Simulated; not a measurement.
**AlBrH₃NSi: a spread of methods and bases**

How do the results and run time of AlBrH₃NSi respond when the settings are drawn wide?

Computed with an electronic-structure code, Gaussian basis. Level: the settings change from run to run.

**1. The geometry**

The geometry comes from an earlier relaxation with PBE0-D4 in a triple-zeta def2 set; it is a stationary point, not always the lowest conformer.

SMILES `Br[SiH]1[NH][AlH]1`, 7 atoms, charge 0, spin multiplicity 1.

Atoms are counted from 1 here; the program's logs count them from 0.

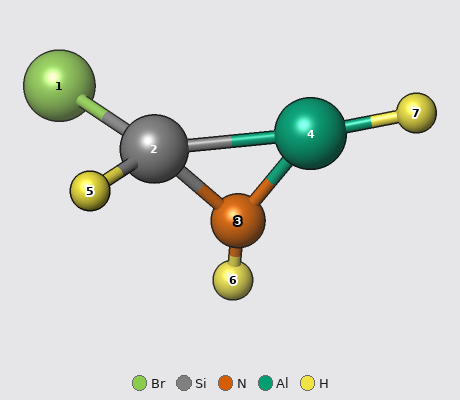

The structure; bromine green, silicon grey, nitrogen orange, aluminium teal, hydrogen yellow; atoms are numbered from 1 in the order of the file.

**2. LC-wPBE/x2c-TZVPPall**

Options: density fitting with def2-universal-jkfit, high accuracy, the search for lower states set to light.

File in.yaml:

```yaml
crystal:
  periodic: [false, false, false]
  atoms:
    - {symbol: Br, position_ang: [-1.623406, -2.028094, 1.089614]}
    - {symbol: Si, position_ang: [-0.884139, -0.024976, 0.395719]}
    - {symbol: N, position_ang: [0.848922, 0.140535, 0.312626]}
    - {symbol: Al, position_ang: [0.473409, 0.317985, -1.420623]}
    - {symbol: H, position_ang: [-1.595422, 0.915980, 1.300058]}
    - {symbol: H, position_ang: [1.554815, 0.093745, 1.033217]}
    - {symbol: H, position_ang: [1.287019, 0.516724, -2.756313]}
basis:
  gaussian: {orbitals: x2c-TZVPPall, fitting: {mean_field: def2-universal-jkfit}}
hamiltonian: {xc: {name: LC-wPBE}}
accuracy: high
scf: {lower_state_search: light}
```

On the command line:

```
dft run in.yaml --threads 2 --pin off --events-out ev --progress --plain --max-ram 4352MiB
```

The log of the run:

```text
Functional definition: LC-wPBE
  name "LC-wPBE"
  cite "Vydrov & Scuseria, J. Chem. Phys. 125, 234109 (2006) doi:10.1063/1.2409292"
  cite "Heyd & Scuseria, J. Chem. Phys. 120, 7274 (2004) doi:10.1063/1.1668634"
  cite "Ernzerhof & Perdew, J. Chem. Phys. 109, 3313 (1998) doi:10.1063/1.476928"
  cite "Perdew, Burke & Ernzerhof, Phys. Rev. Lett. 77, 3865 (1996) doi:10.1103/PhysRevLett.77.3865"
  parent pbe
  parameter omega = 0.4/bohr
  exchange = pbe_x_sr(omega) + exact_x_lr(omega)
  correlation = pbe_c
653 factors; integrals over basis functions are off by at most 1.1e0 eV
653 factors; integrals over basis functions are off by at most 8.3e-4 eV
mean field evaluation 1: about -86944.6107 eV, gradient 6.0e1 eV
mean field evaluation 2: about -86941.1507 eV, gradient 7.0e1 eV
mean field evaluation 4: about -86951.4528 eV, gradient 1.2e0 eV
mean field evaluation 8: about -86951.4627 eV, gradient 5.0e-2 eV
mean field evaluation 16: about -86951.4627 eV, gradient 2.2e-5 eV
mean field -86951.46273336 eV, -3195.4073176327 hartree, gradient 5.9e-8 eV, S^2 0.000000; 0 other end points of the search recorded, 0 dependent functions left out
reference -86951.46273336 eV, -3195.4073176327 hartree; 36, 36 occupied and 169, 169 virtual orbitals, 653 factors
Total energy: -86951.46273336 eV, -3195.4073176327 hartree
Relativity: scalar
```

It took 4.6 s on 2 threads of Intel Xeon 6975P-C, shared host; peak memory 0.54 GiB.

**3. LC-wPBE/aug-cc-pVTZ**

Options: charge +1, multiplicity 2, density fitting with cc-pVTZ-jkfit, high accuracy.

in.yaml: that of step 2 with these lines changed.

```diff
@@ -11,5 +11,6 @@
 basis:
-  gaussian: {orbitals: x2c-TZVPPall, fitting: {mean_field: def2-universal-jkfit}}
+  gaussian: {orbitals: aug-cc-pVTZ, fitting: {mean_field: cc-pVTZ-jkfit}}
+total_charge: 1
+magnetization: {spin_polarized: true, initial_magnetization: 1}
 hamiltonian: {xc: {name: LC-wPBE}}
 accuracy: high
-scf: {lower_state_search: light}
```

Same command.

The log of the run (excerpt; [...] marks lines left out):

```text
Functional definition: LC-wPBE
  name "LC-wPBE"
  cite "Vydrov & Scuseria, J. Chem. Phys. 125, 234109 (2006) doi:10.1063/1.2409292"
  cite "Heyd & Scuseria, J. Chem. Phys. 120, 7274 (2004) doi:10.1063/1.1668634"
  cite "Ernzerhof & Perdew, J. Chem. Phys. 109, 3313 (1998) doi:10.1063/1.476928"
  cite "Perdew, Burke & Ernzerhof, Phys. Rev. Lett. 77, 3865 (1996) doi:10.1103/PhysRevLett.77.3865"
  parent pbe
[...]
618 factors; integrals over basis functions are off by at most 7.3e-1 eV
618 factors; integrals over basis functions are off by at most 6.8e-2 eV
[...]
mean field -86039.27649872 eV, -3161.8850918118 hartree, gradient 7.7e-8 eV, S^2 0.757850; 0 other end points of the search recorded, 0 dependent functions left out
reference -86039.27649872 eV, -3161.8850918118 hartree; 36, 35 occupied and 238, 239 virtual orbitals, 618 factors
Total energy: -86039.27649872 eV, -3161.8850918118 hartree
```

Wall time 25 s (2 threads of Intel Xeon 6975P-C, shared host); peak memory 1.1 GiB.

⟨S²⟩ 0.758.

**4. r2SCAN50/aug-pcseg-2**

This run has charge -1, multiplicity 2, coordinates scaled by 0.96, finite nuclei, D3(BJ) dispersion.

File in.yaml:

```yaml
crystal:
  periodic: [false, false, false]
  atoms:
    - {symbol: Br, position_ang: [-1.558470, -1.946971, 1.046029]}
    - {symbol: Si, position_ang: [-0.848773, -0.023976, 0.379890]}
    - {symbol: N, position_ang: [0.814965, 0.134914, 0.300121]}
    - {symbol: Al, position_ang: [0.454473, 0.305266, -1.363798]}
    - {symbol: H, position_ang: [-1.531605, 0.879341, 1.248056]}
    - {symbol: H, position_ang: [1.492623, 0.089995, 0.991888]}
    - {symbol: H, position_ang: [1.235538, 0.496055, -2.646060]}
basis:
  gaussian: {orbitals: aug-pcseg-2, nuclear_model: gaussian}
total_charge: -1
magnetization: {spin_polarized: true, initial_magnetization: 1}
hamiltonian: {xc: {name: r2SCAN50}, dispersion: d3bj}
output: {forces: true}
```

The command is unchanged.

The log of the run (excerpt; [...] marks lines left out):

```text
Warning: the engine holds no damping parameters fitted to this dispersion correction and functional, so the run takes those fitted to r2scan50 beside the three-body term, which d3bj leaves out (hamiltonian.dispersion, under Limitations)
Functional definition: r2SCAN50
  name "r2SCAN50"
  cite "Bursch, Neugebauer, Ehlert & Grimme, J. Chem. Phys. 156, 134105 (2022) doi:10.1063/5.0086040"
  cite "Furness, Kaplan, Ning, Perdew & Sun, J. Phys. Chem. Lett. 11, 8208 (2020) doi:10.1021/acs.jpclett.0c02405"
  cite "Furness, Kaplan, Ning, Perdew & Sun, J. Phys. Chem. Lett. 11, 9248 (2020) doi:10.1021/acs.jpclett.0c03077"
  parent r2scan
[...]
1589 factors; their error is unknown
[...]
mean field -86059.18864687 eV, -3162.6168497592 hartree, gradient 2.3e-6 eV, S^2 0.759954; 9 other end points of the search recorded, 0 dependent functions left out
[...]
reference -86059.18871989 eV, -3162.6168524427 hartree; 37, 36 occupied and 237, 238 virtual orbitals, 1589 factors
Total energy: -86059.26085698 eV, -3162.6195034318 hartree
Atom 0 at    -1.558470    -1.946971     1.046029 Å, force    -0.670383    -1.732450     0.830334 eV/Å
Atom 1 at    -0.848773    -0.023976     0.379890 Å, force    -0.615654     0.821024    -0.978841 eV/Å
Atom 2 at     0.814965     0.134914     0.300121 Å, force     0.726046    -0.233401     1.564414 eV/Å
Atom 3 at     0.454473     0.305266    -1.363798 Å, force    -0.406087     0.533723    -2.482611 eV/Å
Atom 4 at    -1.531605     0.879341     1.248056 Å, force    -0.523742     0.593866     0.841602 eV/Å
Atom 5 at     1.492623     0.089995     0.991888 Å, force     1.016433    -0.029048     1.034568 eV/Å
Atom 6 at     1.235538     0.496055    -2.646060 Å, force     0.473388     0.046286    -0.809467 eV/Å
Dipole moment:    -0.530871    -1.111725     1.510839 e Å
```

Wall time 1.8 min (2 threads of Intel Xeon 6975P-C, shared host); peak memory 1.6 GiB.

Largest force 2.572 eV/Å, ⟨S²⟩ 0.760.

**5. wPBEh/ANO-RCC-VTZP**

Set apart from the defaults: charge +1, multiplicity 2, a grid of angular degree 23.

File in.yaml:

```yaml
crystal:
  periodic: [false, false, false]
  atoms:
    - {symbol: Br, position_ang: [-1.623406, -2.028094, 1.089614]}
    - {symbol: Si, position_ang: [-0.884139, -0.024976, 0.395719]}
    - {symbol: N, position_ang: [0.848922, 0.140535, 0.312626]}
    - {symbol: Al, position_ang: [0.473409, 0.317985, -1.420623]}
    - {symbol: H, position_ang: [-1.595422, 0.915980, 1.300058]}
    - {symbol: H, position_ang: [1.554815, 0.093745, 1.033217]}
    - {symbol: H, position_ang: [1.287019, 0.516724, -2.756313]}
basis:
  gaussian: {orbitals: ANO-RCC-VTZP, final_grid: {core_spheres: 8, valence_spheres: 7, degree: 23}}
total_charge: 1
magnetization: {spin_polarized: true, initial_magnetization: 1}
hamiltonian: {xc: {name: wPBEh}}
output: {forces: true}
```

Launched as before.

The log of the run (excerpt; [...] marks lines left out):

```text
Functional definition: wPBEh
  name "wPBEh"
  cite "Heyd, Scuseria & Ernzerhof, J. Chem. Phys. 118, 8207 (2003) doi:10.1063/1.1564060"
  cite "Krukau, Vydrov, Izmaylov & Scuseria, J. Chem. Phys. 125, 224106 (2006) doi:10.1063/1.2404663"
  cite "Heyd & Scuseria, J. Chem. Phys. 120, 7274 (2004) doi:10.1063/1.1668634"
  cite "Ernzerhof & Perdew, J. Chem. Phys. 109, 3313 (1998) doi:10.1063/1.476928"
  cite "Perdew, Burke & Ernzerhof, Phys. Rev. Lett. 77, 3865 (1996) doi:10.1103/PhysRevLett.77.3865"
  parent pbe
[...]
1634 factors; their error is unknown
105 factors; integrals over basis functions are off by at most 1.6e-6 eV
[...]
mean field -86942.33426674 eV, -3195.0718526718 hartree, gradient 6.1e-5 eV, S^2 0.755695; 2 other end points of the search recorded, 0 dependent functions left out
[...]
reference -86942.33431664 eV, -3195.0718545058 hartree; 36, 35 occupied and 147, 148 virtual orbitals, 1634 factors
Total energy: -86942.33431664 eV, -3195.0718545058 hartree
Relativity: scalar
Atom 0 at    -1.623406    -2.028094     1.089614 Å, force     0.213093     0.800113    -0.699024 eV/Å
Atom 1 at    -0.884139    -0.024976     0.395719 Å, force    -0.075906    -1.309530     3.645752 eV/Å
Atom 2 at     0.848922     0.140535     0.312626 Å, force    -2.027188     0.107243    -1.458392 eV/Å
Atom 3 at     0.473409     0.317985    -1.420623 Å, force     2.536907     0.249178    -1.011390 eV/Å
Atom 4 at    -1.595422     0.915980     1.300058 Å, force    -0.211531     0.210867    -0.530595 eV/Å
Atom 5 at     1.554815     0.093745     1.033217 Å, force     0.059531    -0.035025     0.018223 eV/Å
Atom 6 at     1.287019     0.516724    -2.756313 Å, force    -0.494907    -0.022845     0.035425 eV/Å
Dipole moment:     0.611364     0.922905    -0.819597 e Å
```

Wall time 16 s (2 threads of Intel Xeon 6975P-C, shared host); peak memory 0.97 GiB.

Largest force 3.875 eV/Å, ⟨S²⟩ 0.756.

**6. B97M-V/aug-cc-pVDZ**

Options: finite nuclei.

in.yaml: that of step 5 with these lines changed.

```diff
@@ -11,6 +11,4 @@
 basis:
-  gaussian: {orbitals: ANO-RCC-VTZP, final_grid: {core_spheres: 8, valence_spheres: 7, degree: 23}}
-total_charge: 1
-magnetization: {spin_polarized: true, initial_magnetization: 1}
-hamiltonian: {xc: {name: wPBEh}}
+  gaussian: {orbitals: aug-cc-pVDZ, nuclear_model: gaussian}
+hamiltonian: {xc: {name: B97M-V}}
 output: {forces: true}
```

Same command.

The log of the run (excerpt; [...] marks lines left out):

```text
Functional definition: B97M-V
  name "B97M-V"
  cite "Mardirossian & Head-Gordon, J. Chem. Phys. 142, 074111 (2015) doi:10.1063/1.4907719"
  cite "Becke, J. Chem. Phys. 107, 8554 (1997) doi:10.1063/1.475007"
  cite "Vydrov & Van Voorhis, J. Chem. Phys. 133, 244103 (2010) doi:10.1063/1.3521275"
  # Of w^i u^j: cxij and so on, Table III.
[...]
  gx(w, u) = cx00 + cx01*u + cx02*u^2 + (cx10 + cx11*u)*w
  gss(w, u) = css00 + css02*u^2 + css10*w + (css32*w^3 + css42*w^4)*u^2
  gos(w, u) = cos00 + cos01*u + cos03*u^3 + cos10*w + cos32*w^3*u^2
[...]
      + integral(e_c_pw_mod_opposite_spin*gos(b97_w_opposite, b97_u_opposite)) + vv10(b, c)
1518 factors; their error is unknown
[...]
mean field -86043.64730303 eV, -3162.0457159075 hartree, gradient 1.9e-5 eV, S^2 0.000000; 0 other end points of the search recorded, 0 dependent functions left out
[...]
reference -86043.64741977 eV, -3162.0457201975 hartree; 36, 36 occupied and 104, 104 virtual orbitals, 1518 factors
Total energy: -86043.64741977 eV, -3162.0457201975 hartree
Atom 0 at    -1.623406    -2.028094     1.089614 Å, force    -0.103914    -0.306860     0.106134 eV/Å
Atom 1 at    -0.884139    -0.024976     0.395719 Å, force    -0.584598     0.086847    -0.072931 eV/Å
Atom 2 at     0.848922     0.140535     0.312626 Å, force     0.731774     0.012811     0.374361 eV/Å
Atom 3 at     0.473409     0.317985    -1.420623 Å, force    -0.043123     0.073420    -0.600138 eV/Å
Atom 4 at    -1.595422     0.915980     1.300058 Å, force    -0.103366     0.137849     0.129316 eV/Å
Atom 5 at     1.554815     0.093745     1.033217 Å, force     0.077454    -0.005493     0.071326 eV/Å
Atom 6 at     1.287019     0.516724    -2.756313 Å, force     0.025773     0.001426    -0.008068 eV/Å
Dipole moment:     0.378990     0.322219    -0.253741 e Å
```

It took 9 s on 2 threads of Intel Xeon 6975P-C, shared host.

Largest force 0.822 eV/Å, dipole 2.68 D.

[end of part 1 of 2]
